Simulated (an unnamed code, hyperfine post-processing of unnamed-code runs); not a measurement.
# Li2MnSiO4: isotropic lines and sites in a paramagnetic 7Li spectrum

Calculated values: DFT, r2SCAN, plane-wave PAW, default files (PAW set soft_2), collinear spin, scalar-relativistic (unnamed code), contact and point-dipole shifts scaled to 320 K with Θ = 0 K (a pure Curie law); spin-only moments, above the ordering temperature.

```xyz
16
Lattice="9.0275 0.0000 0.0000 0.0000 4.5137 0.0000 -2.2569 -2.2569 4.2803" Properties=species:S:1:pos:R:3 pbc="T T T"
Mn    2.2569    2.2569    0.0000
Mn    6.7706    2.2569    0.0000
Si    0.0000    0.0000    0.0000
Si    4.5137    0.0000    0.0000
O     1.3060    1.3060    3.3248
O     5.8197    1.3060    3.3248
O    -1.3060   -1.3060    3.3248
O     3.2078   -1.3060    3.3248
O     0.9509    3.5628    0.9555
O     5.4646    3.5628    0.9555
O     3.5628    0.9509    0.9555
O     8.0766    0.9509    0.9555
Li    0.0000    2.2569    2.1402
Li    4.5137    2.2569    2.1402
Li    2.2569    0.0000    2.1402
Li    6.7706    0.0000    2.1402
```

7Li MAS at 9.4 T (155.6 MHz), 30 kHz, 320 K; contact and dipolar shift alone, no orbital or quadrupolar part; lines under 1.5 % of the strongest are left out. NMR lines, with heights relative to the strongest:

```
position (ppm)  intensity
       -1224.0        4.0
       -1031.2         23
        -838.3         96
        -645.5        100
        -452.6         52
        -259.7         11
         -66.9         56
         126.0         34
         318.8         24
         511.7        8.4
         704.6        2.7
```

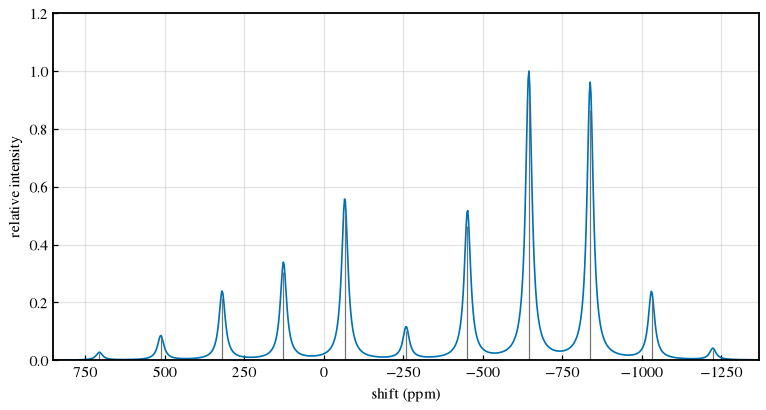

The NMR spectrum, broadened with Lorentzians of width 24 ppm; bars mark the lines.

**Question.** Which lines are isotropic ones rather than spinning sidebands, and which Li atoms give them?

Sidebands are spaced by 193 ppm (the spinning rate over the resonance of 155.6 MHz). An isotropic line need not be the tallest: it is the area-weighted centre of its own family of sidebands, and the one that stays put when the rate is changed. Isotropic shifts: -453 ppm for atom 13 and the 3 atoms equivalent to it (4 Mn through links of 99° (4)), reduced anisotropy 962 ppm.

Measured cost: 38 s on 4 threads of Intel Xeon 6975P-C (Granite Rapids), shared host (unnamed code, SCF and fields at the nuclei, r2SCAN, spin-polarised, Li2MnSiO4, 16 atoms, k-mesh 3×6×6, cutoff 500 eV).

[Logs are printed without paths, hosts, clocks, repeated set-up lines and the standing remarks that a program may print on its own settings, such as how far it seeks lower states.]

[Hosts, paths, dates, database ids (printed as entryN), source tags and the programs' standing remarks are cut or masked in the printed files.]
